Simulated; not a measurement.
## Single-point calculation, with input and output: BSiNH3

The run: single-point calculation of BSiNH3, multiplicity 2. Method and program: UKS B3LYP-D4/def2-TZVPP.

The geometry is a minimum found at another level. The geometry comes from this level: PBE0-D4/def2-TZVP.

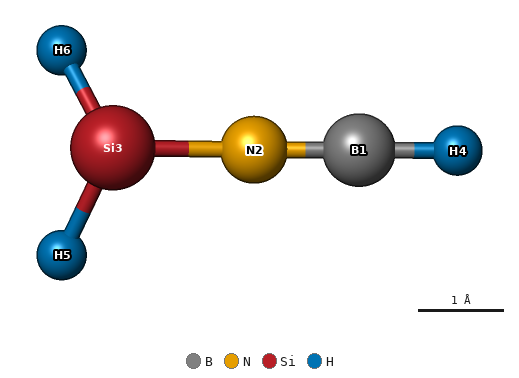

**Figure 1.** The input geometry (ball-and-stick view, seen on its broad side; atoms are numbered from 1 in the order of the input). Bond lengths as drawn: B–H 1.17 Å, B–N 1.25 Å, H–Si 1.49 Å and N–Si 1.70 Å.

**The input**
```yaml
crystal:
  periodic: [false, false, false]
  atoms:
    - {symbol: B, position_ang: [-0.892194, -1.358229, -0.435954]}
    - {symbol: N, position_ang: [-0.301442, -0.305994, -0.107673]}
    - {symbol: Si, position_ang: [0.338406, 1.200566, 0.340165]}
    - {symbol: H, position_ang: [-1.440868, -2.346642, -0.743520]}
    - {symbol: H, position_ang: [1.266624, 1.706038, -0.708249]}
    - {symbol: H, position_ang: [1.029474, 1.104260, 1.655231]}
basis:
  gaussian: {orbitals: def2-TZVPP}
magnetization: {spin_polarized: true, initial_magnetization: 1}
hamiltonian: {xc: {name: B3LYP}, dispersion: d4}
```

Machine: 2 threads of Arm Neoverse V1, 23 GiB of memory available, shared host.

Launched with:
```bash
dft run in.yaml --threads 2 --pin off --events-out ev --progress --plain --max-ram 4352MiB
```

**Output**
```
Functional definition: B3LYP
  name "B3LYP"
  cite "Stephens, Devlin, Chabalowski & Frisch, J. Phys. Chem. 98, 11623 (1994) doi:10.1021/j100096a001"
  cite "Becke, Phys. Rev. A 38, 3098 (1988) doi:10.1103/PhysRevA.38.3098"
  cite "Lee, Yang & Parr, Phys. Rev. B 37, 785 (1988) doi:10.1103/PhysRevB.37.785"
  cite "Vosko, Wilk & Nusair, Can. J. Phys. 58, 1200 (1980) doi:10.1139/p80-159"
  parameter a0 = 0.2
  parameter ax = 0.72
  parameter ac = 0.81
  exchange = (1 - a0 - ax)*slater_x + ax*b88_x + a0*exact_x
  correlation = (1 - ac)*vwn_rpa_c + ac*lyp_c
792 factors; their error is unknown
mean field evaluation 1: about -10084.8250 eV, gradient 4.9e1 eV
mean field evaluation 2: about -10051.2330 eV, gradient 8.7e1 eV
mean field evaluation 4: about -10093.8028 eV, gradient 6.0e0 eV
mean field evaluation 8: about -10094.0051 eV, gradient 3.6e-2 eV
mean field evaluation 16: about -10094.0173 eV, gradient 1.8e-4 eV
mean field -10094.01728129 eV, -370.9482931168 hartree, gradient 7.0e-5 eV, S^2 0.752657; 0 other end points of the search recorded, 0 dependent functions left out
reference -10094.01752953 eV, -370.9483022394 hartree; 15, 14 occupied and 131, 132 virtual orbitals, 792 factors
Total energy: -10094.19399557 eV, -370.9547872466 hartree
```

**Summary**

- outcome: converged
- total energy: −10094.1940 eV
- mean-field energy: −10094.0175 eV
- dispersion energy: −0.1765 eV
- ⟨S²⟩: 0.753
- SCF solution under orbital rotations: stable
- wall time: 3 s (CPU time 5.7 s)
- peak memory: 0.33 GiB
